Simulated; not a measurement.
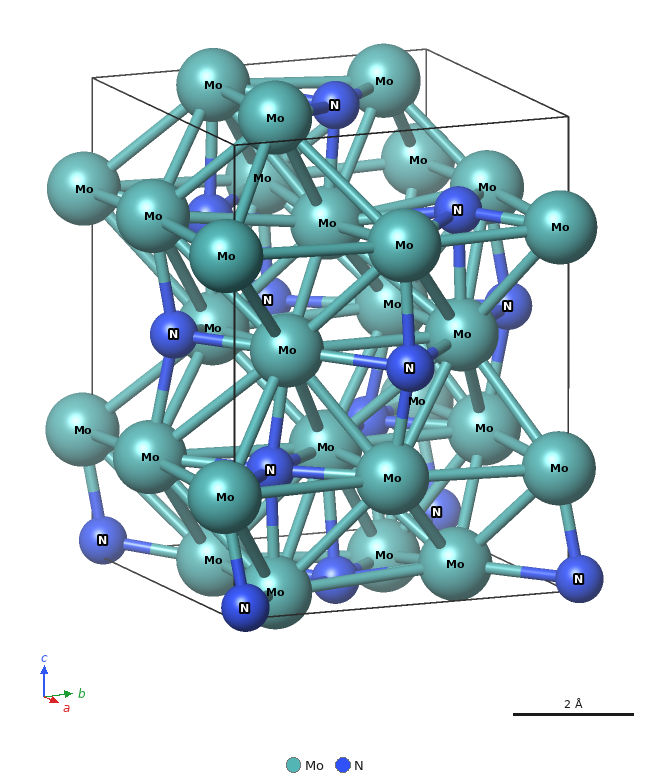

**Figure 1.** The structure as given in the input (ball-and-stick view of the cell of the calculation, seen slightly off an axis). An atom can appear more than once, as a periodic image.

# Single-point calculation of Mo₂N (part 1 of 2)

- system: Mo₂N (24 atoms in the cell)
- method: DFT PBE, scalar-relativistic, plane waves, PAW, no spin polarisation

The structure derives from an entry of the Crystallography Open Database. It belongs to a series of runs on one base structure; here: last frame at 1100 K on a finer mesh. Figures and captions count atoms from 1; the log counts them from 0 in places.

Log:
```
Engine: dft, aarch64-unknown-linux-gnu
Pseudopotentials: kind: paw
Pseudopotential: Mo, paw, valence charge 14, recommended cutoff 420 eV (normal), Mo.paw
Pseudopotential: N, paw, valence charge 5, recommended cutoff 420 eV (normal), N.paw
Functional definition: PBE
  parameter kappa = 0.804
  parameter beta = 0.06672455060314922
  exchange = pbe_x(kappa = kappa, mu = beta*pi^2/3)
  correlation = pbe_c(beta = beta)
Crystal: 24 atoms, lattice volume = 299.248 Å³
Basis set: ecut = 420 eV, 5847 PW (Γ), exchange–correlation on 90×90×120 points (8 copies of the dense FFT grid, shifted against one another)
Bands: 159, of which v1, the nominal top of the filled ones, is band 132 counted from 1 (131 counted from 0)
Symmetry: 1 space group operations
Space group: P1 (ITA 1), of the structure as read, at distance tolerance 6.7e-5 Å
k-points: 76 of 144 (time reversal used)
Non-local potential: Mo, projectors of the file, l = 0: 3, l = 1: 2, l = 2: 2, l = 3: 1
Non-local potential: N, projectors of the file, l = 0: 2, l = 1: 2, l = 2: 1
PAW form: soft (Blöchl's): semilocal exchange-correlation on the pseudo side does not see the compensation charge
PAW one-centre angular grid: Mo, 590 points (default); XC on 64 Gauss nodes
PAW one-centre angular grid: N, 110 points (default); XC on 64 Gauss nodes
Initial density: superposition of atomic densities (neutral atoms: chi_scale 0, normalization atom), corrected by the library's trained network
Initial wavefunctions: pseudopotential atomic-orbital guess
Functional: x = pbe(κ = 0.804, μ = 0.2195149727645171), c = pbe(β = 0.06672455060314922)
SCF iter   1: F=—  HF=-82370.885675 eV  |F-HF|=—  |Δ(HF+E_count)|=         —  Δρ=8.63e-3  dr2=1.68e-1  ethr=1.77e-3  ⟨swp⟩=5.0  Hψ=41031  notcnv=0
preconditioner: auto → Kerker (q_TF=auto, 2.672 Å⁻¹)  [metal: Δε(μ)=0.002 eV  Ē_g=6.821 eV  σ=0.095 eV  W_gap=0.00  n_scr=98 (ndim 8)  ℏωp=25.0 eV  f_vac=0.000  D(μ)=15.07/eV (n_scr^D=126)]
SCF iter   2: F=—  HF=-82370.883773 eV  |F-HF|=—  |Δ(HF+E_count)|=   1.90e-3  Δρ=4.73e-3  dr2=4.98e-2  ethr=6.38e-5  ⟨swp⟩=1.3  Hψ=13959  notcnv=0
SCF iter   3: F=—  HF=-82370.884218 eV  |F-HF|=—  |Δ(HF+E_count)|=   4.45e-4  Δρ=6.16e-4  dr2=1.32e-3  ethr=1.89e-5  ⟨swp⟩=2.8  Hψ=16752  notcnv=0
SCF iter   4: F=—  HF=-82370.884131 eV  |F-HF|=—  |Δ(HF+E_count)|=   8.71e-5  Δρ=1.58e-4  dr2=1.05e-4  ethr=5.01e-7  ⟨swp⟩=2.0  Hψ=16647  notcnv=0
SCF iter   5: F=—  HF=-82370.884115 eV  |F-HF|=—  |Δ(HF+E_count)|=   1.60e-5  Δρ=4.54e-5  dr2=9.40e-6  ethr=3.97e-8  ⟨swp⟩=2.0  Hψ=17079  notcnv=0
SCF iter   6: F=—  HF=-82370.883827 eV  |F-HF|=—  |Δ(HF+E_count)|=   2.87e-4  Δρ=1.07e-5  dr2=4.95e-7  ethr=3.56e-9  ⟨swp⟩=2.0  Hψ=17350  notcnv=0
SCF iter   7: F=-82370.883827 eV  HF=-82370.883827 eV  |F-HF|=2.75e-8  |Δ(HF+E_count)|=   2.51e-8  Δρ=2.70e-6  dr2=4.11e-8  ethr=3.79e-11  ⟨swp⟩=6.2  Hψ=41766  notcnv=0
SCF 1 converged in 7 iterations: F = -82370.883827 eV  dr2 = 4.11e-8
  greatest PAW one-centre occupation: 0.998 electrons in one spin orbital (limit 2), on the Mo atom at site 12 (counted from 0), in its partial waves of l = 0
SCF converged after 7 iterations
Free energy (F): -82370.883827 eV
Harris-Foulkes:  -82370.883827 eV  (|F-HF|=2.75e-8)
Internal energy: -82370.437120 eV  (E = F + TS)
E sigma→0 (E₀):  -82370.660473 eV
Entropy (-TS):   -0.446707 eV (-18.613 meV/atom)
Fermi energy:    19.910479 eV
--- Per-component energies (eV) ---
  E_band       = -855.703951
  E_kinetic    = 8120.982237
  E_local      = -14616.624555  (includes V_loc(G=0)·N_el)
  E_nonlocal   = 2650.079615
  E_hartree    = 4861.578866
  E_xc         = -3418.743950
  E_vxc        = -4279.287093  (∫ρ·V_xc dr)
  E_paw        = -52237.730966  (= ΣΔE_a)
  E_vpaw       = -2454.011212  (= ΣTr[D̂ρ^β])
  E_aug_tail   = 0.001493  (compensation charges beyond the density's cutoff)
  E_ewald      = -27729.979859
  E_smearing   = -0.446707  (= −TS)
  E_closure    = 0.000000  (closes the sum)
  Σ components = -82370.883827   (vs F -82370.883827, Δ=0.00e0)
--- Forces (eV/Å), atoms counted from 1 ---
  atom   1  Mo     2.00094755    -1.84363689     0.37734563
  atom   2  Mo    -0.21718726    -0.26361703     0.45572965
  atom   3  Mo    -0.43262145    -1.92309840     0.93511376
  atom   4  Mo    -1.58087979    -2.74626615     0.64890105
  atom   5  Mo    -1.00056048     0.24413126     1.46762677
  atom   6  Mo     0.01457341    -0.73893955     0.35433083
  atom   7  Mo     0.49656056     0.74915395     0.31815745
  atom   8  Mo    -1.42524634     1.49582397    -1.62310592
  atom   9  Mo    -0.21274931     0.04359011     0.45332188
  atom  10  Mo     0.21405235     0.35703928     0.00583310
  atom  11  Mo     0.36053386     0.80382836     0.96597000
  atom  12  Mo     0.22061220     2.83356256    -0.36405581
  atom  13  Mo    -0.99323715    -0.64242290    -3.13252926
  atom  14  Mo    -1.06923357    -1.73264331    -0.30293691
  atom  15  Mo     0.28249519     0.16515944     0.13141212
  atom  16  Mo     1.34289673    -0.08092976    -0.15968923
  atom  17  N     -0.70325528     1.89039780     2.65577952
  atom  18  N     -0.02755917     0.30637138     1.01103057
  atom  19  N      1.41090940    -0.04723667    -1.45904385
  atom  20  N      1.52302782    -0.43980625    -1.28566578
  atom  21  N     -0.78338940     0.22200441     0.50408329
  atom  22  N     -0.53800881    -0.40671771    -3.10787932
  atom  23  N      0.54538086    -0.07827340     0.75664504
  atom  24  N      0.57194523     1.83249841     0.39363163
  max |Σ_I F_I| component: 2.71e-5 eV/Å
--- Stress (GPa, compression-positive) ---
       -3.097075       0.180692      -0.032833
        0.180692       0.721100       1.387456
       -0.032833       1.387457       6.220563
  P = ⅓ Tr σ = 1.2815 GPa (12.815 kbar)
--- Band table (eV; the first three rows and the last of 76) ---
  k-point 0: bands = ["-41.6803", "-41.6332", "-41.5913", "-41.5628", "-41.5549", "-41.5215", "-41.5102", "-41.5014", "-41.4897", "-41.4720", "-41.4546", "-41.4304", "-41.4276", "-41.4122", "-41.3863", "-41.3507", "-16.4148", "-16.3966", "-16.3602", "-16.3461", "-16.2585", "-16.1787", "-16.1439", "-16.0822", "-16.0035", "-15.9778", "-15.9700", "-15.9420", "-15.8994", "-15.8954", "-15.8728", "-15.8511", "-15.7992", "-15.7707", "-15.7633", "-15.7418", "-15.7111", "-15.6906", "-15.6476", "-15.6293",
      "-15.6218", "-15.5904", "-15.5772", "-15.5687", "-15.5446", "-15.5310", "-15.5082", "-15.4827", "-15.4421", "-15.3852", "-15.3662", "-15.3163", "-15.2864", "-15.2776", "-15.2596", "-15.2319", "-15.1986", "-15.1883", "-15.1680", "-15.1501", "-15.1427", "-15.1016", "-15.0484", "-15.0039", "2.7368", "3.0458", "3.1740", "3.3874", "4.2209", "4.2473", "4.3873", "4.5661", "11.4063", "11.5243", "11.6844", "11.7412", "12.0349", "12.1711", "12.3256", "12.4805",
      "12.9452", "12.9813", "13.1688", "13.4531", "13.5219", "13.6468", "13.8706", "14.0793", "14.1415", "14.3476", "14.3711", "14.5161", "14.5906", "14.7123", "14.7993", "15.0738", "15.2551", "15.3086", "15.4012", "15.5980", "15.7712", "15.9524", "16.1678", "16.5682", "16.7348", "16.9346", "16.9662", "17.2553", "17.3339", "17.4051", "17.4750", "17.5399", "17.6015", "17.7568", "17.9211", "17.9678", "18.0593", "18.1942", "18.3212", "18.4035",
      "18.5618", "18.6019", "18.6881", "18.8016", "19.0288", "19.1767", "19.3668", "19.4464", "19.5218", "19.7153", "19.7572", "20.1234", "20.1526", "20.3049", "20.3799", "20.4451", "20.5456", "20.7453", "20.8721", "20.9491", "21.1370", "21.2462", "21.3914", "21.4691", "21.5003", "21.5814", "21.6835", "21.7204", "21.7591", "21.8769", "21.9633", "22.0417", "22.2224", "22.3109", "22.3353", "22.4346", "22.4933", "22.5375", "22.6013"]
  k-point 1: bands = ["-41.6749", "-41.6397", "-41.5913", "-41.5681", "-41.5520", "-41.5214", "-41.5068", "-41.5018", "-41.4901", "-41.4737", "-41.4541", "-41.4298", "-41.4269", "-41.4078", "-41.3866", "-41.3542", "-16.4130", "-16.3852", "-16.3421", "-16.3304", "-16.2426", "-16.1627", "-16.1382", "-16.1207", "-16.0443", "-16.0314", "-15.9889", "-15.9687", "-15.9405", "-15.9075", "-15.8715", "-15.8434", "-15.7879", "-15.7729", "-15.7455", "-15.7165", "-15.6895", "-15.6690", "-15.6395", "-15.6226",
      "-15.6032", "-15.5865", "-15.5794", "-15.5506", "-15.5309", "-15.5065", "-15.4841", "-15.4671", "-15.4364", "-15.3976", "-15.3799", "-15.3319", "-15.3158", "-15.2805", "-15.2560", "-15.2366", "-15.2034", "-15.1900", "-15.1803", "-15.1523", "-15.1374", "-15.1028", "-15.0512", "-15.0032", "2.7733", "2.9826", "3.2197", "3.3746", "4.2165", "4.2532", "4.3871", "4.5689", "11.4266", "11.5428", "11.7510", "11.8031", "12.0074", "12.0979", "12.3015", "12.4235",
      "12.8679", "12.9707", "13.1114", "13.3825", "13.4186", "13.6087", "13.7073", "13.8579", "14.1544", "14.2805", "14.3722", "14.4980", "14.6059", "14.6991", "14.9319", "15.0996", "15.2862", "15.5032", "15.5941", "15.7217", "15.9795", "16.0634", "16.3123", "16.4686", "16.7642", "16.8843", "17.0814", "17.2028", "17.2809", "17.3699", "17.4707", "17.6251", "17.7076", "17.8195", "17.8735", "18.0232", "18.1423", "18.3154", "18.3659", "18.4216",
      "18.4660", "18.6588", "18.7821", "18.8284", "18.9391", "19.1105", "19.2441", "19.4517", "19.7034", "19.8077", "19.9234", "20.0601", "20.1797", "20.3238", "20.4101", "20.4902", "20.6913", "20.7845", "20.9064", "20.9780", "21.0356", "21.1429", "21.2009", "21.3681", "21.4578", "21.5726", "21.6383", "21.7195", "21.7841", "21.8280", "21.9359", "21.9535", "22.1164", "22.2276", "22.2787", "22.4119", "22.4258", "22.4637", "22.5156"]
```

The PBE single point behind this (24 atoms in its input) took 2.4 min on 4 threads of Arm Neoverse V2, with a peak memory of 2.7 GiB. Command: `dft run input.yaml --threads 4 --pin off --max-ram 9216MiB --backend cpu --events-out ev --progress --plain --runs-dir out`. The host was shared, so the time is rough. The program was a development build.
